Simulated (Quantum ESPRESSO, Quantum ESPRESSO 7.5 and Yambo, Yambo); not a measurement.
# Excitons of MgO (Periclase): kernels and approximations

Aim: the absorption spectrum of MgO (Periclase) with electron-hole interaction, and what each part of the kernel does.

Calculated with Quantum ESPRESSO 7.5 and Yambo 5.3.0; PBE and many-body steps on it, plane waves.

The database entry behind the starting cell differs from later determinations by our own check (about 0.1 % long), so it need not match the best structure at ambient conditions.

**1. The structure**

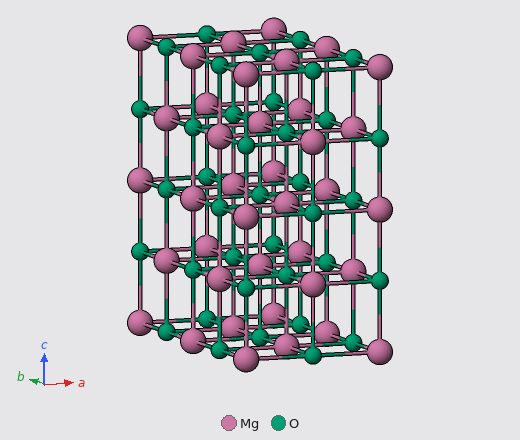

Start, viewed slightly off an axis; magnesium pink, oxygen teal. 1×2×2 cells are drawn. This picture shows the conventional cell, with its axes. Some periodic images of atoms are drawn too.

The cell and positions come from the Crystallography Open Database and are kept as given unless a step says otherwise.

**2. Empty states on the mesh, 4×4×4 mesh, 50 bands**

This step: Quantum ESPRESSO 7.5; DFT, PBE, plane waves, norm-conserving pseudopotentials.

The sums over transitions need many empty states on a uniform mesh; this step solves for them.

File pw.in:

```
&control
  calculation = 'nscf'
  prefix = 'x'
  outdir = 'o'
  pseudo_dir = 'pseudo'
/
&system
  ibrav = 0
  nat = 2
  ntyp = 2
  ecutwfc = 76.0
  nbnd = 50
  force_symmorphic = .true.
/
&electrons
  conv_thr = 1e-9
  electron_maxstep = 80
  diago_full_acc = .true.
  diago_thr_init = 5e-6
/
ATOMIC_SPECIES
  Mg 24.305 Mg.upf
  O 15.999 O.upf
CELL_PARAMETERS angstrom
  -0.0000000000 2.1085000000 2.1085000000
  2.1085000000 -0.0000000000 2.1085000000
  2.1085000000 2.1085000000 -0.0000000000
ATOMIC_POSITIONS crystal
  Mg 0.0000000000 0.0000000000 0.0000000000
  O 0.5000000000 0.5000000000 0.5000000000
K_POINTS automatic
  4 4 4 0 0 0
```

The run is started by

```bash
$ OMP_NUM_THREADS=1 mpirun -n 8 pw.x -nk 4 -in pw.in > pw.out
```

What it wrote:

```text
Program PWSCF v.7.5 starts

     This program is part of the open-source Quantum ESPRESSO suite
     for quantum simulation of materials; please cite
         "P. Giannozzi et al., J. Phys.:Condens. Matter 21 395502 (2009);
         "P. Giannozzi et al., J. Phys.:Condens. Matter 29 465901 (2017);
         "P. Giannozzi et al., J. Chem. Phys. 152 154105 (2020);
     in publications or presentations arising from this work. More details at

     Atomic positions and unit cell read from directory:
     o/x.save/

     Message from routine setup:
[...]
93.5439  95.2346

          k =-0.3536-0.3536 0.3536 (  1404 PWs)   bands (ev):

[...]
68.6143  70.4235  72.0114  74.8161  75.6489  75.6489  80.5877  80.5877
    86.2756  86.8183  88.3425  88.3425  89.6624  89.6624  90.8570  99.7026
    99.7026  99.8427

          k = 0.3536 0.0000 0.0000 (  1427 PWs)   bands (ev):

     [... further k-points ...]

     highest occupied, lowest unoccupied level (ev):     8.0109   12.7439

     XML data file, pseudopotentials, collected wavefunctions

=------------------------------------------------------------------------------=
   JOB DONE.
=------------------------------------------------------------------------------=
```

Elapsed: 1.5 s, on 8 MPI ranks of AMD EPYC 7R43, shared host; peak memory 0.05 GiB.

Numbers from this step:

| Quantity | Value |
| --- | --- |
| gap | 4.733 eV |
| k of the valence top | 0, 0, 0 |
| k of the conduction bottom | 0, 0, 0 |
| least direct gap | 4.733 eV |
| k points computed | 8 |
| lowest point of the top converged band, above the valence top | 85.7357 eV |

On this mesh the gap is 4.733 eV.

The density comes from a self-consistent run that is not shown.

**3. Conversion and set-up**

This step: Yambo 5.3.0; conversion and set-up on PBE, plane waves, norm-conserving pseudopotentials.

The states are converted to the many-body program's format and the q mesh is built.

The run is started by

```bash
$ (cd o/x.save; p2y > p2y.log; mv SAVE ../..); yambo > setup.log
```

What it wrote:

```text
 Yambo, version 5.3.0

 [02] CORE Variables Setup
 =========================

  [02.01] Unit cells
  ==================

  Cell kind             :  FCC
  Atoms in the cell     :  Mg  O
  number of Mg atoms    :  1
  number of O  atoms    :  1

  List of atomic masses
  Mass of Mg    :  24.30500
  Mass of O     :  15.99900

  List of atomic coordinates    : [cc]
  Mg1       :  0.000000  0.000000  0.000000  order 1
  O1       :  3.984488  3.984488  3.984488  order 2

  Alat factors          :  3.984488  3.984488  3.984488 [a.u.]
  Direct lattice volume :  126.5166 [a.u.]
[...]
==========================================

 IBZ Q-points                                      :   8
 BZ  Q-points                                      :   64

 K/Q-points units:
 rlu = crystal or reduced units; cc = cartesian coordinates; iku = interal k-units

 Q [1]          [rlu]:  0.000000  0.000000  0.000000
 Q [2]          [rlu]:  0.15368E-17  0.15368E-17  0.25000
 Q [3]          [rlu]: -0.30736E-17 -0.30736E-17 -0.50000
[...]
Q [7]          [rlu]:  0.54139E-16 -0.50000     -0.50000
 Q [8]          [rlu]:  0.250000 -0.500000 -0.250000

  [03.01] X indexes
  =================

   [03.01.01] Sigma indexes
   ========================

 [06] Game Over & Game summary
```

**4. Screening and self-energy, 4×4×4 mesh, 50 bands, screening to 163.3 eV**

G0W0 replaces the xc potential by the self-energy, built once from these orbitals. Only a window of levels is corrected, while the sums run over the empty bands that the input names.

This step: G0W0 on PBE, plane waves, norm-conserving pseudopotentials.

File gw1.in:

```
HF_and_locXC
gw0
dyson
ppa
em1d
rim_cut
RandQpts= 1000000
RandGvec= 1 RL
EXXRLvcs= 76 Ry
VXCRLvcs= 304 Ry
Chimod= "HARTREE"
% BndsRnXp
 1 | 50 |
%
NGsBlkXp= 12 Ry
% LongDrXp
 1 | 1 | 1 |
%
% GbndRnge
 1 | 50 |
%
DysSolver= "n"
ExtendOut
PPAPntXp= 27.21138 eV
% QPkrange
 1 | 1 | 7 | 10 |
%
```

The run is started by

```bash
$ OMP_NUM_THREADS=1 mpirun -n 8 yambo -F gw1.in -J gw1 -C gw1 > gw1.log
```

What it wrote:

```text
 Yambo, version 5.3.0

 [02] CORE Variables Setup
 =========================

  [... cell, symmetries and grids as in the set-up ...]

  [02.05] Energies & Occupations
  ==============================

  [X] === General ===
  [X] Electronic Temperature                        :  0.000000  0.000000 [eV K]
  [X] Bosonic    Temperature                        :  0.000000  0.000000 [eV K]
  [X] Finite Temperature mode                       : no
  [X] El. density                                   :  0.85343E+24 [cm-3]
[...]
Sx RL components                                 :  1459

   QP @ state[ 1 ] K range                          :  1  1
   QP @ state[ 1 ] b range                          :   7  10
   GF energies kind                                 : Perdew, Burke & Ernzerhof(X)+Perdew, Burke & Ernzerhof(C)
   GF WF`s kind                                     : Perdew, Burke & Ernzerhof(X)+Perdew, Burke & Ernzerhof(C)
   Xs energies kind                                 : Perdew, Burke & Ernzerhof(X)+Perdew, Burke & Ernzerhof(C)
   Xs WF`s kind                                     : Perdew, Burke & Ernzerhof(X)+Perdew, Burke & Ernzerhof(C)

 [11] Game Over & Game summary
```

This step gave:

```yaml
g0w0_gap_on_the_points_computed: 6.873 eV
starting_gap_on_the_mesh: 4.733 eV
k_of_the_valence_top: 0, 0, 0
k_of_the_conduction_bottom: 0, 0, 0
least_direct_g0w0_gap_on_the_computed_points: 6.873 eV
```

The gap on the mesh goes from 4.73 eV to 6.87 eV, a correction of +2.14 eV.

The gap opens by 2.140 eV; the next steps shift the empty bands rigidly by 2.140 eV.

**5. Empty states on the mesh, 4×4×4 mesh, 16 bands**

This step: Quantum ESPRESSO 7.5; DFT, PBE, plane waves, norm-conserving pseudopotentials.

Changes to pw.in since step 2:

```diff
@@ -11,3 +11,3 @@
   ecutwfc = 76.0
-  nbnd = 50
+  nbnd = 16
   force_symmorphic = .true.
```

The run is started by

```bash
$ OMP_NUM_THREADS=1 mpirun -n 8 pw.x -nk 4 -in pw.in > pw.out
```

What it wrote:

```text
[banner, memory and clock lines left out]
Program PWSCF v.7.5 starts

     Atomic positions and unit cell read from directory:
     o/x.save/

     Message from routine setup:
     using ibrav=0 with symmetry is DISCOURAGED, use correct ibrav instead

     bravais-lattice index     =            0
     lattice parameter (alat)  =       5.6349  a.u.
     unit-cell volume          =     126.5166 (a.u.)^3
     number of atoms/cell      =            2
     number of atomic types    =            2
     number of electrons       =        16.00
[...]
k = 0.1768 0.1768-0.1768 (  1405 PWs)   bands (ev):

   -64.3593 -31.1550 -31.1176 -31.1176  -8.5598   5.3798   7.6807   7.6807
    15.0976  20.6247  24.7407  24.7407  28.2672  28.2672  30.0156  35.9115

          k =-0.3536-0.3536 0.3536 (  1404 PWs)   bands (ev):

   -64.3550 -31.1970 -31.1216 -31.1216  -7.8517   3.4381   7.3771   7.3771
    15.9243  20.5844  24.3335  24.3335  28.9814  30.6692  30.6692  36.5335

          k = 0.3536 0.0000 0.0000 (  1427 PWs)   bands (ev):

     [... further k-points ...]

     highest occupied, lowest unoccupied level (ev):     8.0109   12.7439

     XML data file, pseudopotentials, collected wavefunctions
```

Wall time 1.2 s (8 MPI ranks); peak memory 0.05 GiB.

This step gave:

* gap: 4.733 eV
* k of the valence top: 0, 0, 0
* k of the conduction bottom: 0, 0, 0
* least direct gap: 4.733 eV
* k points computed: 8
* lowest point of the top converged band, above the valence top: 24.25 eV

On this mesh the gap is 4.733 eV.

**6. Conversion and set-up**

This step: Yambo 5.3.0; conversion and set-up on PBE, plane waves, norm-conserving pseudopotentials.

The run is started by

```bash
$ (cd o/x.save; p2y > p2y.log; mv SAVE ../..); yambo > setup.log
```

What it wrote:

```text
 Yambo, version 5.3.0

 [02] CORE Variables Setup
 =========================

  [02.01] Unit cells
  ==================

  Cell kind             :  FCC
  Atoms in the cell     :  Mg  O
  number of Mg atoms    :  1
  number of O  atoms    :  1

  List of atomic masses
  Mass of Mg    :  24.30500
  Mass of O     :  15.99900

  List of atomic coordinates    : [cc]
  Mg1       :  0.000000  0.000000  0.000000  order 1
  O1       :  3.984488  3.984488  3.984488  order 2

  Alat factors          :  3.984488  3.984488  3.984488 [a.u.]
  Direct lattice volume :  126.5166 [a.u.]
[...]
==========================================

 IBZ Q-points                                      :   8
 BZ  Q-points                                      :   64

 K/Q-points units:
 rlu = crystal or reduced units; cc = cartesian coordinates; iku = interal k-units

 Q [1]          [rlu]:  0.000000  0.000000  0.000000
 Q [2]          [rlu]:  0.15368E-17  0.15368E-17  0.25000
 Q [3]          [rlu]: -0.30736E-17 -0.30736E-17 -0.50000
[...]
Q [7]          [rlu]:  0.54139E-16 -0.50000     -0.50000
 Q [8]          [rlu]:  0.250000 -0.500000 -0.250000

  [03.01] X indexes
  =================

   [03.01.01] Sigma indexes
   ========================

 [06] Game Over & Game summary
```

(Part 1 of 4 ends here.)

[Paths, hosts, dates, memory and timing lines, banners, echoed tables and standing remarks are left out of the program output.]

[Logs are printed without paths, hosts, clocks, repeated set-up lines and the standing remarks that a program may print on its own settings, such as how far it seeks lower states.]

[Runs of the session that timed out or met a known fault of the program may be left out.]

[Hosts, paths, dates, database ids (printed as entryN), source tags and the programs' standing remarks are cut or masked in the printed files.]
